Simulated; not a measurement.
# Charge state +1 of Be_Ga in GaN (F-43m), part 2 of 2

Aim: the structure, spin and electronic states of Be_Ga in GaN (F-43m) with charge +1. The model is a cell of 54 host atoms with 1 Ga taken out and 1 Be put in.

Plane-wave PAW DFT, r2SCAN; relaxation and single points of a defect supercell at fixed charge in a uniform background.

So far: The starting structure; Geometry, r2SCAN.

**2. Geometry, r2SCAN (continued)**

Level of this step: plane-wave PAW DFT, r2SCAN; relaxation of all atoms of a defect supercell at fixed charge in a uniform background; PAW set soft_1.

Step by step:

```
step  energy less that of the first step (eV)  largest force component (eV/Å)
   1                                   0.0000                          1.6700
   2                                  -1.3081                          0.8915
   3                                  -1.7668                          0.1009
   4                                  -1.7692                          0.0317
   5                                  -1.7694                          0.0211
   6                                  -1.7694                          0.0068
```

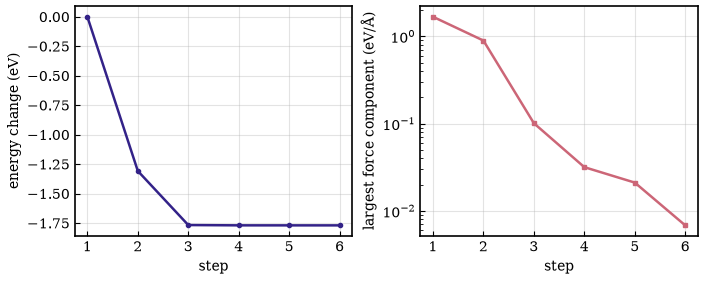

Energy and largest force along the relaxation.

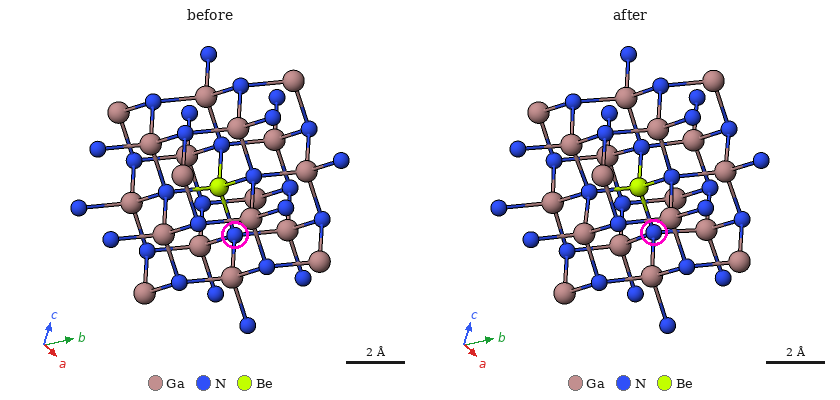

Before and after: the atoms that start within 5 Å of the centre. N34, which moves most, is ringed if it is among them.

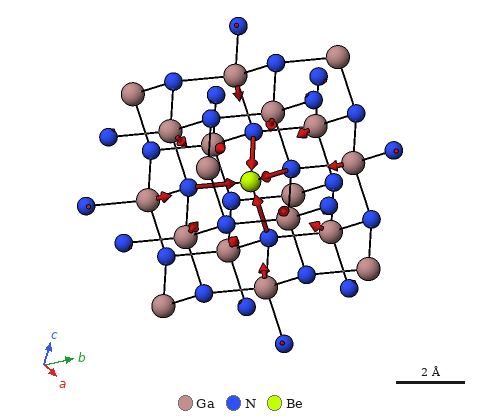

Displacements in the relaxation from the typed sites near the centre, exaggerated, the mean shift taken out; the longest in the cell stands for 0.11 Å.

The atoms that moved most (Å, from the sites as typed, ahead of the random displacement, the mean shift of all atoms taken out):

```
atom      dx      dy      dz  length
 N34   0.064   0.064  -0.063   0.110
 N18  -0.063   0.064   0.064   0.110
 N30   0.064  -0.063   0.064   0.110
 N36  -0.062  -0.062  -0.062   0.108
Ga17   0.007   0.030   0.030   0.043
Ga29   0.030   0.007   0.030   0.043
Ga33   0.030   0.030   0.007   0.043
Ga25  -0.007  -0.030   0.029   0.043
```

The largest force component ends at 0.0068 eV/Å, within the tolerance of 0.02 eV/Å. The energy fell by 1.77 eV, counted from the randomly displaced start.

Neighbours of Be35 at the end:

```
atom  distance (Å)
 N34         1.835
 N18         1.836
 N30         1.836
 N36         1.846
Ga33         3.133
Ga17         3.134
Ga29         3.134
Ga21         3.138
Ga51         3.138
 Ga5         3.139
Ga47         3.139
Ga13         3.139
Ga25         3.139
Ga23         3.143
Ga53         3.143
Ga31         3.144
```

**3. Levels and charges at this geometry**

This run also reports how far each state near the gap is spread, and the spin density at the nuclei.

qp1_M2.point/input.yaml reads:

```yaml
crystal:
  checkpoint: "../qp1_M2.relax.run"
  host: checkpoint
total_charge: 1
basis:
  ecutwfc: 500
  xc_grid: 2
hamiltonian:
  xc: r2scan
  pseudopotentials: { kind: paw, paw: { folder: soft_1 } }
kpoints:
  mp_grid: { grid: [2, 2, 2], shift: [0.5, 0.5, 0.5] }
magnetization:
  spin_polarized: true
  initial_magnetization: 2
  spin_locking: { lock_magnetization: hard }
scf:
  occupations: { method: fixed }
  max_iter: 100
output:
  forces: true
  eigenvalues: true
  charged_corrections:
    epsilon: 6.0
    static_epsilon: 10.56
    defect_position: [0.333333, 0.666667, 0.666667]
  eigenstates: { localisation: true }
  populations: true
  efg: {}
  band_densities: [{ bands: [v1, v1] }, { bands: [c1, c1] }]
  write_density: true
  write_potential: true
  volumetric_format: npy
  elf: true
checkpoint:
  read: "../qp1_M2.relax.run"
  write: "../qp1_M2.point.run"
  compress: false
  write_wavefunctions: false
  write_every: 100000
```

Started as:

```console
$ dft run input.yaml --threads 4 --pin off --max-ram 15073MiB --backend cpu --events-out ev --progress --plain --runs-dir out
```

Numbers of over 12 decimals in the logs are rounded to 6 here.

What it wrote:

```text
[...]
crystal.checkpoint: the structure is that of <dir>, a `relax` run, at its step 6: its result, under r2scan at a charge of 1 e; 54 atoms read, 0 with a starting moment; crystal.structure_sha256 for this input is
[...]
Crystal: 54 atoms, lattice volume = 614.353 Å³
Basis set: ecut = 500 eV, 15593 PW (Γ), exchange–correlation on 144×144×144 points (8 copies of the dense FFT grid, shifted against one another)
Bands: 292, of which v1, the nominal top of the filled ones, is band 237 counted from 1 (236 counted from 0)
Symmetry: 1 space group operations
[...]
k-points: 4 of 8 (time reversal used)
[...]
Stability of the state it starts from, as read at its close in the collinear treatment: not read, because the mixer in use, unlike msr1, does not test its closes by its own steps (another_mixer); its run was given moments
Starting moments: Σ|m| = 2 μB on 54 of 54 sites; this step starts from the density that it was given
[...]
SCF iter   1: F=—  HF=-109072.809106 eV  |F-HF|=—  |Δ(HF+E_count)|=         —  Δρ=6.97e-7 (↑6.70e-7 ↓6.97e-7)  dr2=7.13e-9  dr2_τ=5.37e-11  dr2_m=1.68e-11  M=2.000 μB ∫|m|=2.420 μB  β_m=1.20  ethr=4.77e-12  ⟨swp⟩=3.0  Hψ=5750  notcnv=0
[...]
SCF iter   2: F=-109072.809106 eV  HF=-109072.809106 eV  |F-HF|=1.32e-9  |Δ(HF+E_count)|=  8.88e-10  Δρ=5.11e-7 (↑5.08e-7 ↓5.11e-7)  dr2=4.11e-9  dr2_τ=2.78e-11  dr2_m=1.61e-12  M=2.000 μB ∫|m|=2.420 μB  ethr=1.50e-12  ⟨swp⟩=5.0  Hψ=8686  notcnv=0
SCF 1 converged in 2 iterations: F = -109072.809106 eV  dr2 = 4.11e-9
[...]
this state was not tested for a lower state beside it, because the mixer in use, unlike msr1, does not test its closes by its own steps (another_mixer; see scf.mixing.algorithm and scf.lower_state_search)
SCF converged after 2 iterations
Magnetization: 2.0000 μB (238.0000 up, 236.0000 down)
Absolute magnetization: 2.4215 μB (∫|ρ↑−ρ↓|, with the PAW one-centre terms)
[...]
Per-site moments (μB) at R_I (Å): [(0.00151894, 0.803074), (0.042451, 0.803694), (0.00157405, 0.802862), [... 51 left out ...]
Free energy (F): -109072.809106 eV
[...]
Internal energy: -109072.809106 eV  (E = F + TS)
E sigma→0 (E₀):  -109072.809106 eV
Fermi energy:    8.949014 (↑ 9.019208, ↓ 8.755235) eV
[...]
--- Forces (eV/Å), atoms counted from 1 ---
  atom   1  Ga     0.00116512     0.00018414     0.00025507
  atom   2  N     -0.00071230    -0.00076251     0.00005651
  [... 10 atoms left out ...]
  atom  13  Ga    -0.00084845    -0.00166757     0.00117640
  [... 4 atoms left out ...]
  atom  18  N      0.00064888     0.00210861     0.00122522
  [... 6 atoms left out ...]
  atom  25  Ga     0.00053734    -0.00043718    -0.00000165
  [... 3 atoms left out ...]
  atom  29  Ga    -0.00037814    -0.00012254    -0.00112728
  atom  30  N      0.00251172    -0.00168661     0.00304495
  atom  31  Ga    -0.00123352    -0.00265056     0.00006712
  [... 2 atoms left out ...]
  atom  34  N      0.00013642    -0.00064431     0.00158892
  atom  35  Be    -0.00417225    -0.00182294    -0.00684746
  atom  36  N      0.00386077     0.00522769     0.00486815
  [... 10 atoms left out ...]
  atom  47  Ga     0.00115385     0.00097279     0.00132656
  [... 7 atoms left out ...]
  max |Σ_I F_I| component: 1.77e-3 eV/Å
--- PAW observables at the nuclei: V_zz in 10²¹ V/m², potentials from the cell's mean, atoms counted from 1 ---
  [... 24 lines on atoms farther from the defect left out ...]
  atom  13  Ga V_zz =    -1.690893   η = 0.9715   by run symmetry: allowed
            electrostatic potential = -4134.878142 V   contact ρ = 191345.592848 e/Å³   contact ρ_s (e/Å³): all electrons -0.592887, valence -0.584643
  [... 8 lines on atoms farther from the defect left out ...]
  atom  18  N  V_zz =    -1.342810   η = 0.2018   by run symmetry: allowed
[...]
atom  25  Ga V_zz =    -1.700242   η = 0.9580   by run symmetry: allowed
[...]
atom  29  Ga V_zz =    +1.676314   η = 0.9553   by run symmetry: allowed
[...]
atom  30  N  V_zz =    -1.340425   η = 0.2023   by run symmetry: allowed
[...]
atom  31  Ga V_zz =    +1.740464   η = 0.9139   by run symmetry: allowed
[...]
atom  34  N  V_zz =    -1.347356   η = 0.2006   by run symmetry: allowed
[...]
atom  35  Be V_zz =    +0.026811   η = 0.1288   by run symmetry: allowed
[...]
atom  36  N  V_zz =    -0.993074   η = 0.0013   by run symmetry: allowed
[...]
atom  47  Ga V_zz =    -1.701671   η = 0.9560   by run symmetry: allowed
[...]
--- Charged-cell corrections in eV (Makov–Payne, q = +1.000 e, ε = 6.000 of the electrons, 10.560 with the ions) ---
[...]
E_corr1          = +0.407697  (monopole, q²α_M/2εL)
  F Makov-Payne    = n/a  (the rows are of the electrons' constant alone; dft place-levels tells what screens the charge)
[...]
--- Band table (eV; the first three rows and the last of 8) ---
[...]
[... further k-points left out ...]
--- Löwdin populations: 54 sites ---
  site symbol       q [e]    m [muB]
     0     Ga     12.1496    -0.0096
     1      N      5.7811     0.0562
  [... 10 atoms left out ...]
    12     Ga     12.1636    -0.0137
  [... 4 atoms left out ...]
    17      N      5.9196     0.1381
  [... 6 atoms left out ...]
    24     Ga     12.1636    -0.0137
  [... 3 atoms left out ...]
    28     Ga     12.1637    -0.0136
    29      N      5.9194     0.1382
    30     Ga     12.1636    -0.0144
  [... 2 atoms left out ...]
    33      N      5.9199     0.1378
    34     Be      0.4345    -0.0063
    35      N      5.9133     0.1494
  [... 10 atoms left out ...]
    46     Ga     12.1636    -0.0137
  [... 7 atoms left out ...]
  spilling = 0.002045 (of n_electrons = 474.000000)
--- Band densities, each state counted as filled ---
  window                                       electrons  max residual (eV)  cut levels
  bands: [v1, v1]                    1.000000 + 1.000000             5.8e-6           2
  bands: [c1, c1]                    1.000000 + 1.000000             4.8e-6           2
```

Wall time 1.8 min (4 threads of Arm Neoverse V2, shared host); peak memory 4.7 GiB; 6.5 min of CPU time.

States next to the filling edge at the first k-point, on the run's own zero (eigenstates.tsv). The participation number counts the atoms that a state is spread over, of 54; bands count from 0.

```
spin  band  energy (eV)  occupation  participation  largest share on  share
down   230        8.470        1.00           31.7               N34   0.07
down   231        8.471        1.00           31.8               N30   0.07
down   232        8.471        1.00           29.0               N18   0.07
down   233        8.504        1.00           19.8               N36   0.15
down   234        8.709        1.00           36.1               N36   0.05
down   235        8.709        1.00           36.1               N36   0.05
down   236        9.167        0.00           33.4               N34   0.06
down   237        9.167        0.00           33.3               N30   0.06
down   238       12.080        0.00           53.1                N2   0.02
down   239       13.807        0.00           53.0               N24   0.02
down   240       13.859        0.00           50.2              Ga19   0.03
  up   232        8.334        1.00           32.2               N30   0.06
  up   233        8.339        1.00           30.1               N18   0.06
  up   234        8.573        1.00           36.5               N36   0.04
  up   235        8.573        1.00           36.5               N36   0.04
  up   236        9.019        1.00           34.9               N34   0.05
  up   237        9.019        1.00           34.8               N18   0.04
  up   238       12.006        0.00           53.2                N2   0.02
  up   239       13.745        0.00           53.0               N24   0.02
  up   240       13.841        0.00           50.2              Ga19   0.03
  up   241       13.841        0.00           50.2              Ga41   0.03
  up   242       13.912        0.00           49.7              Ga37   0.03
```

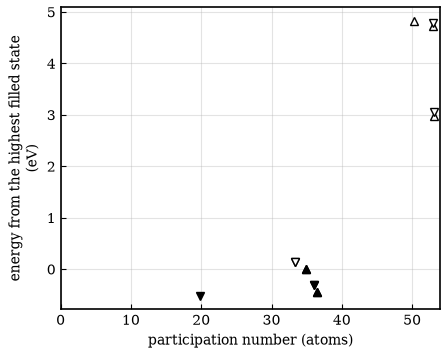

States next to the filling edge at the first k-point: energy against spread. Filled marks are occupied, open marks empty; triangles up and down are the spins.

Under r2SCAN at the first k-point of a 2×2×2 shifted mesh, the highest filled state is spin up, spread over 35 of 54 atoms, and the lowest empty one, 0.15 eV above it, is spin down, spread over 33 of 54 atoms.

Löwdin populations of the atoms near the centre, and their excess over far atoms of the same element, which can also hold differences between inequivalent host sites (the log counts sites from 0):

```
atom  distance from the centre (Å)  electrons  excess
Be35                          0.01      0.434       -
 N30                          1.84      5.919   0.144
 N18                          1.84      5.920   0.144
 N36                          1.84      5.913   0.138
 N34                          1.84      5.920   0.144
Ga25                          3.13     12.164   0.013
Ga31                          3.14     12.164   0.013
Ga13                          3.14     12.164   0.013
```

The largest moments in the atoms' spheres: N36 0.11, N30 0.10, N18 0.10, N34 0.10, N24 0.07, N54 0.07 μB.

Isotropic hyperfine couplings from the contact spin densities (Fermi contact term with core polarisation, no dipolar part), the largest:

```
atom  isotope  distance from the centre (Å)  contact spin density (e/Å³)  A (MHz)
Ga23     69Ga                          3.14                       -0.632    -50.3
Ga53     69Ga                          3.14                       -0.631    -50.3
Ga31     69Ga                          3.14                       -0.631    -50.3
Ga29     69Ga                          3.14                       -0.599    -47.7
Ga17     69Ga                          3.14                       -0.598    -47.7
Ga33     69Ga                          3.14                       -0.598    -47.6
 Ga5     69Ga                          3.14                       -0.594    -47.3
Ga47     69Ga                          3.14                       -0.594    -47.3
Ga25     69Ga                          3.13                       -0.593    -47.3
Ga21     69Ga                          3.14                       -0.593    -47.3
```

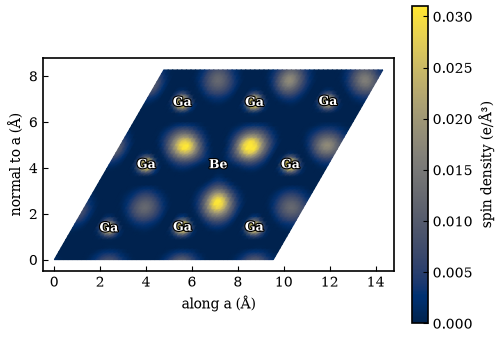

Spin density in the ac plane at fractional y = 0.667, through the centre, with atoms of Ga and Be within 0.45 Å of it.

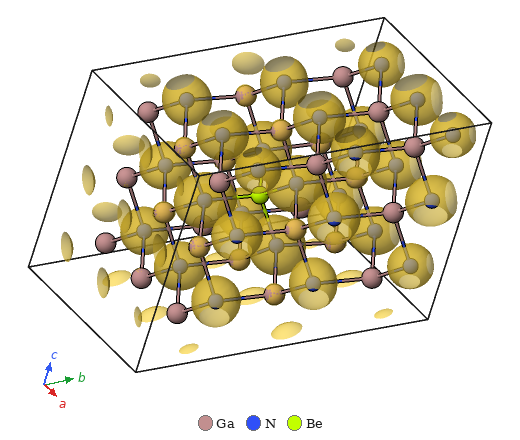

Surface of spin density = 0.0094 e/Å³, which holds about 70 % of the integral of its size.

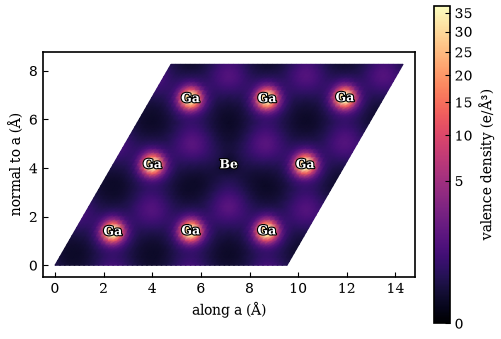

Valence density in the ac plane at fractional y = 0.667, through the centre, with atoms of Ga and Be within 0.45 Å of it. It is the smooth field of the valence electrons, not physical close to the nuclei. The colour scale is stretched toward low values.

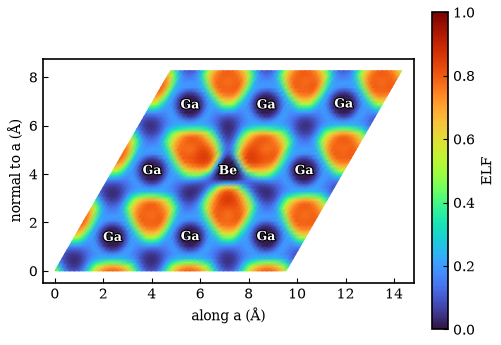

ELF in the ac plane at fractional y = 0.667, through the centre, with atoms of Ga and Be within 0.45 Å of it. It is the smooth field of the valence electrons, not physical close to the nuclei.

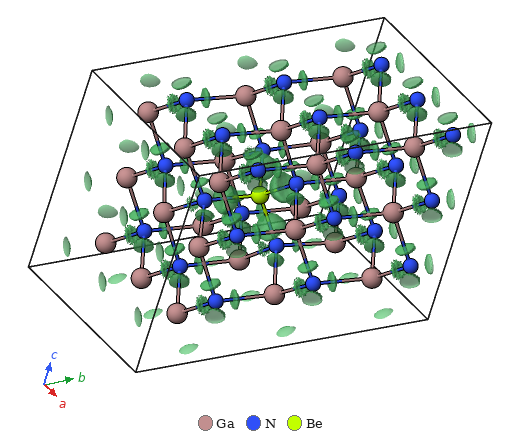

Surface of ELF = 0.83.

From the caveats of place-levels on the r2SCAN run of this state at a 2×2×2 shifted mesh, each cut to its opening words:

- charge +1 (2 μB): it parts from the run at its places by a charge that spreads by about 2.6 Å along one vector (1.3 Å or more is wide), by its potential at epsilon 6, taken for [...]
- charge +1 (2 μB): flagged: stability check not made

**4. Outcome**

```yaml
charge: +1
total_moment: 2.00 μB, locked in the input
energy_over_the_lowest_state_of_this_charge_uncorrected: 0.03 eV
energy_gained_in_the_first_finished_relaxation_of_this_state_as_set_up: 1.77 eV, from the randomly displaced start
largest_displacement_from_the_ideal_sites: 0.11 Å
neighbours_of_be35: N 1.83, N 1.84, N 1.84, N 1.85, Ga 3.13, Ga 3.13, Ga 3.13, Ga 3.14, Ga 3.14, Ga 3.14, Ga 3.14, Ga 3.14, Ga 3.14, Ga 3.14 Å
move_of_be35_off_its_site: 0.01 Å
highest_filled_state_at_the_first_k_point: spin up, spread over 35 of 54 atoms
lowest_empty_state_at_the_first_k_point: 0.15 eV above it, spin down, spread over 33 of 54 atoms
largest_moment_in_an_atom_s_sphere: 0.11 μB on N36; 3 others come within a tenth of that
```

At charge +1 the cell relaxes by 1.77 eV from its start (a figure that depends in part on that start) in its first finished relaxation; after the last one (r2SCAN) atoms stand up to 0.11 Å from the ideal sites; at the first k-point the highest filled state is spread over 35 of 54 atoms and the lowest empty one lies 0.15 eV above it. place-levels (r2SCAN) holds charge +1 at 0 μB (lowest) and 2 μB (0.04 eV over the lowest), and puts (+1/0) at 0.00 eV (with band filling) above the valence top, with a gap of 2.17 eV. Another run of this charge, with another spin or start, lies 0.03 eV lower under r2SCAN at a 2×2×2 shifted mesh, a margin that sampling or further relaxation can turn. The energy fell by 1.769 eV from the randomly displaced start; against the sites as typed, N34 ends farthest off, by 0.11 Å, once the mean shift is taken out. Under r2SCAN the spin or a carrier reads as spread out; as far as it is, those hyperfine couplings shrink as the cell grows and aren't those of a centre alone. Limits: r2SCAN makes the gap too small and tends to spread out bound carriers.

[Logs are printed without paths, hosts, clocks, repeated set-up lines and the standing remarks that a program may print on its own settings, such as how far it seeks lower states.]

[Hosts, paths, dates, database ids (printed as entryN), source tags and the programs' standing remarks are cut or masked in the printed files.]

[A defect's name tells the site on which it was built; relaxed atoms can leave that site.]

[For some hosts the program warned that the k-mesh of the response run may be too coarse for force constants and the static dielectric constant; such warnings are not shown here.]
